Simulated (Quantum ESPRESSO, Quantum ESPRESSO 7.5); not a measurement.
## Work function and surface energy of Pt(100) against thickness

Aim: how the work function and the surface energy of Pt(100) settle with the number of layers.

Calculated with Quantum ESPRESSO 7.5; plane-wave DFT, PBE, GBRV ultrasoft pseudopotentials.

The experiments to compare with:

For Pt (clean (100) face, which reconstructs), “Anisotropic work function of elemental crystals” (2019, arxiv:1902.07811) quotes earlier work: work function (clean (100) face, which reconstructs) 5.7 eV.

This is a report of a sequence of runs, with most program output left out.

**1. Starting point**

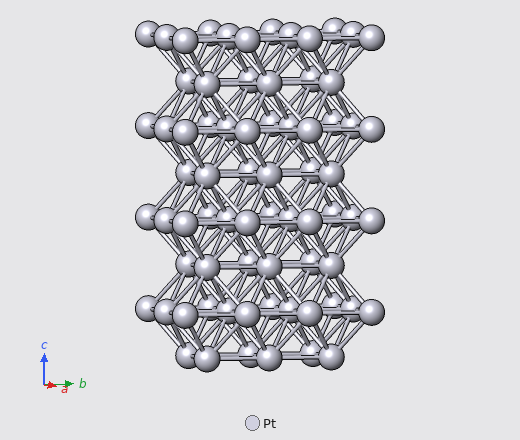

The cell as given, from the side, with the c axis up (platinum light grey). 2×3×1 cells are drawn. Some periodic images of atoms are drawn too.

The cell holds 8 atoms: 8 Pt. Its edges and angles: a = 2.772 Å, b = 2.772 Å, c = 28.720 Å, α = 90.0°, β = 90.0°, γ = 90.0°. It derives from Pt. Vacuum lies along c.

Coordinates:

```
CELL_PARAMETERS angstrom
2.77186 0.00000 0.00000
0.00000 2.77186 0.00000
0.00000 0.00000 28.72000
ATOMIC_POSITIONS crystal
Pt 0.50000 0.50000 0.26114
Pt 0.00000 0.00000 0.32939
Pt 0.50000 0.50000 0.39763
Pt 0.00000 0.00000 0.46588
Pt 0.50000 0.50000 0.53412
Pt 0.00000 0.00000 0.60237
Pt 0.50000 0.50000 0.67061
Pt 0.00000 0.00000 0.73886
```

**2. The script**

ASE writes the inputs, starts pw.x and reads the results. Under ESM bc1 the zero of energy of a symmetric slab is the vacuum, so the work function is minus the Fermi level.

File run.py:

```python
import json
import numpy as np
from ase.build import fcc100
from ase.calculators.espresso import Espresso, EspressoProfile

profile = EspressoProfile(command='mpirun -n 4 pw.x -nk 4', pseudo_dir='../pseudo')
pseudopotentials = {'Pt': 'pt_pbe_v1.4.uspp.F.UPF'}
system = {'ecutwfc': 40, 'ecutrho': 200, 'occupations': 'smearing', 'smearing': 'mv', 'degauss': 0.02}


def calculator(name, kpts, **extra):
    data = dict(control=dict(tprnfor=True, verbosity='high', disk_io='none'),
                system=system | extra,
                electrons=dict(conv_thr=1e-07, mixing_beta=0.4, mixing_mode='local-TF',
                               electron_maxstep=100))
    return Espresso(profile=profile, directory=name, pseudopotentials=pseudopotentials, kpts=kpts, input_data=data)


def centre(atoms):
    z = atoms.positions[:, 2]
    atoms.positions[:, 2] -= (z.max() + z.min()) / 2  # ESM wants the slab about z = 0
    return atoms


rows = []
for n in [3, 4, 5, 6, 7, 8]:
    slab = centre(fcc100('Pt', size=(1, 1, n), a=3.92, vacuum=7.5, periodic=True))
    slab.set_initial_magnetic_moments([0.0] * n)
    slab.calc = calculator(f'n{n}', (12, 12, 1), assume_isolated='esm', esm_bc='bc1')
    energy = slab.get_potential_energy()
    work = -slab.calc.get_fermi_level()
    force = slab.get_forces()[-1, 2]
    rows.append([n, energy, work, force])
    print(f'{n} layers: E = {energy:.5f} eV, work function {work:.3f} eV, force on the top atom {force:+.3f} eV/A')

n, energy = np.array(rows)[:, :2].T
slope, offset = np.polyfit(n[1:], energy[1:], 1)
area = np.linalg.norm(np.cross(*slab.cell[:2]))
gamma = offset / (2 * area) * 16.0218
print(f'bulk energy from the slope {slope:.5f} eV an atom; unrelaxed surface energy {gamma:.3f} J/m^2')
json.dump(dict(rows=rows, slope=slope, gamma=gamma), open('result.json', 'w'))
```

Launch:

```console
> OMP_NUM_THREADS=1 python run.py
```

Wall time 12 min (4 MPI ranks of Arm Neoverse V2, shared host); peak memory 0.89 GiB.

Numbers from this step:

| Item | Value |
| --- | --- |
| surface energy | 1.747 J/m² |
| work function of the thickest slab | 5.699 eV |

The work function by layers:

```
layers  work function (eV)
  3.00                5.71
  4.00                5.66
  5.00                5.69
  6.00                5.68
  7.00                5.70
  8.00                5.70
```

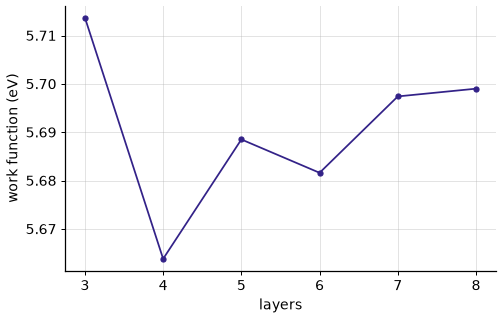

Work function against layers.

Table of force on the top atom along the normal by layers:

```
layers  force on the top atom along the normal (eV/Å)
  3.00                                        -0.0127
  4.00                                         0.0512
  5.00                                          0.122
  6.00                                          0.114
  7.00                                          0.110
  8.00                                          0.104
```

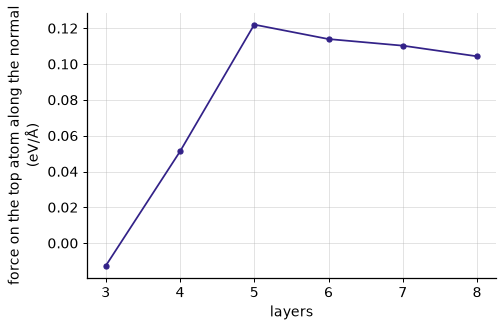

Force on the top atom along the normal against layers.

The energy less the bulk line's slope by layers:

```csv
layers,energy less the bulk line's slope (meV)
3.00,1700
4.00,1666
5.00,1683
6.00,1678
7.00,1685
8.00,1665
```

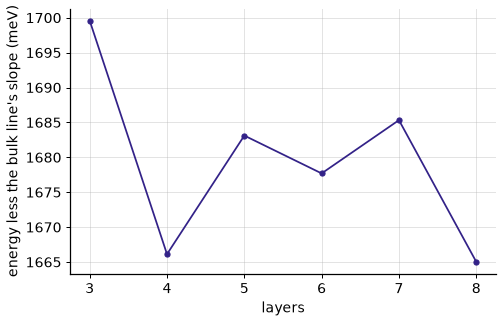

Energy less the bulk line's slope against layers.

**3. The script: PBE, SSSP efficiency**

Level of this step: plane-wave DFT, PBE, SSSP efficiency pseudopotentials (Quantum ESPRESSO 7.5).

run.py is the input of step 2 with these lines changed:

```diff
@@ -7,3 +7,3 @@
 pseudopotentials = {'Pt': 'pt_pbe_v1.4.uspp.F.UPF'}
-system = {'ecutwfc': 40, 'ecutrho': 200, 'occupations': 'smearing', 'smearing': 'mv', 'degauss': 0.02}
+system = {'ecutwfc': 45, 'ecutrho': 360, 'occupations': 'smearing', 'smearing': 'mv', 'degauss': 0.02}
```

Launch:

```console
> OMP_NUM_THREADS=1 python run.py
```

Elapsed: 15 min, on 4 MPI ranks; peak memory 1.3 GiB; 58 min of CPU time.

Numbers from this step:

```
work function of the thickest slab : 5.704 eV
```

The work function by layers:

```csv
layers,work function (eV)
3.00,5.72
4.00,5.66
5.00,5.69
6.00,5.68
7.00,5.70
8.00,5.70
```

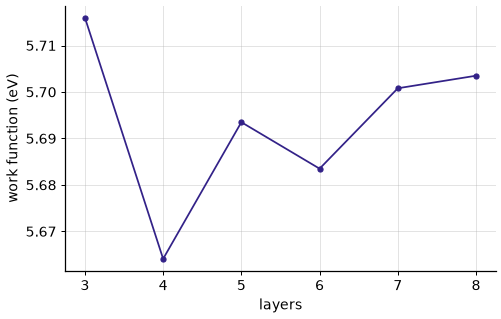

Work function, plotted against layers.

The force on the top atom along the normal by layers:

| layers | force on the top atom along the normal (eV/Å) |
| --- | --- |
| 3.00 | -0.0167 |
| 4.00 | 0.0521 |
| 5.00 | 0.123 |
| 6.00 | 0.109 |
| 7.00 | 0.122 |
| 8.00 | 0.0886 |

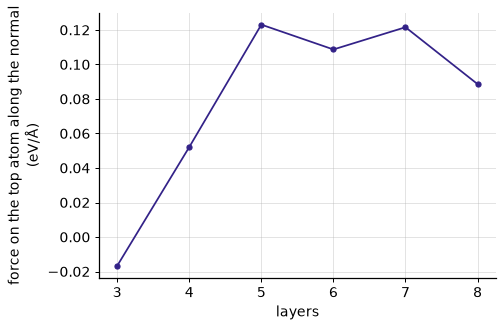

Force on the top atom along the normal, plotted against layers.

Table of energy less the bulk line's slope by layers:

```
layers  energy less the bulk line's slope (meV)
  3.00                                     1699
  4.00                                     1666
  5.00                                     1683
  6.00                                     1677
  7.00                                     1685
  8.00                                     1665
```

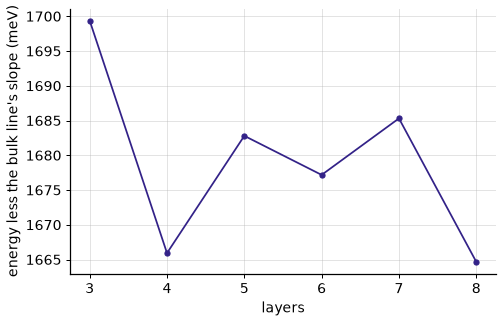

Energy less the bulk line's slope, plotted against layers.

**4. A check by hand**

γ = (E_N − N e_bulk)/(2A). The excess of the thickest slab is 1.665 eV and A = 7.683 Å²: 1.665/(2 × 7.683) × 16.02 = 1.74 J/m² (1 eV/Å² = 16.02 J/m²); the fit's intercept gives 1.75.

**5. Results**

| Property | Result |
| --- | --- |
| work function of the thickest slab, PBE, GBRV ultrasoft | 5.70 eV |
| unrelaxed surface energy, PBE, GBRV ultrasoft | 1.75 J/m² |
| work function of the thickest slab, PBE, SSSP efficiency | 5.70 eV |
| unrelaxed surface energy, PBE, SSSP efficiency | 1.75 J/m² |

The thickest slab gives a work function of 5.70 eV and the series an unrelaxed surface energy of 1.75 J/m² (PBE, GBRV ultrasoft). The work function swings by 0.05 eV over 3 to 8 layers and by 0.00 eV over the last step; confined states crossing the Fermi level and the finite mesh both contribute. From 3 layers on it stays within 0.1 eV. The force on the top atom of the thickest slab points outwards (0.10 eV/Å). Experiment, extrapolated from the liquid and averaged over faces, gives a surface energy of 2.49 J/m² (arxiv:0801.1077, 2008); the value here lies under it, as is usual for gradient-corrected functionals. The slabs are cut from the bulk at the tabulated lattice constant and not relaxed; the surface energy comes from a straight line through the energies of all but the thinnest slab. Spin-orbit coupling is left out; depending on the atoms that carry the levels of interest, it can split and shift them by tenths of an eV to an eV or more.

Computed beside measured:

| quantity | measured | PBE, GBRV | PBE, SSSP efficiency |
| --- | --- | --- | --- |
| work function (clean (100) face, which reconstructs) (eV) | 5.7 | 5.70 (-0.00 eV) | 5.70 (+0.00 eV) |

Measured values from arxiv:1902.07811 (2019).

**Verdict.** The grades are ours: good and fair within 3 and 7 % for the work function. Other measurements of the same face can differ from the value quoted by 0.1 to 0.2 eV.

[Logs are printed without paths, hosts, clocks, repeated set-up lines and the standing remarks that a program may print on its own settings, such as how far it seeks lower states.]

[Hosts, paths, dates, database ids (printed as entryN), source tags and the programs' standing remarks are cut or masked in the printed files.]

[Maps of the electrostatic potential energy from the unnamed code leave out the sawtooth potential of an applied field or a dipole correction, so their vacuum need not be flat; planar profiles and work functions include it.]
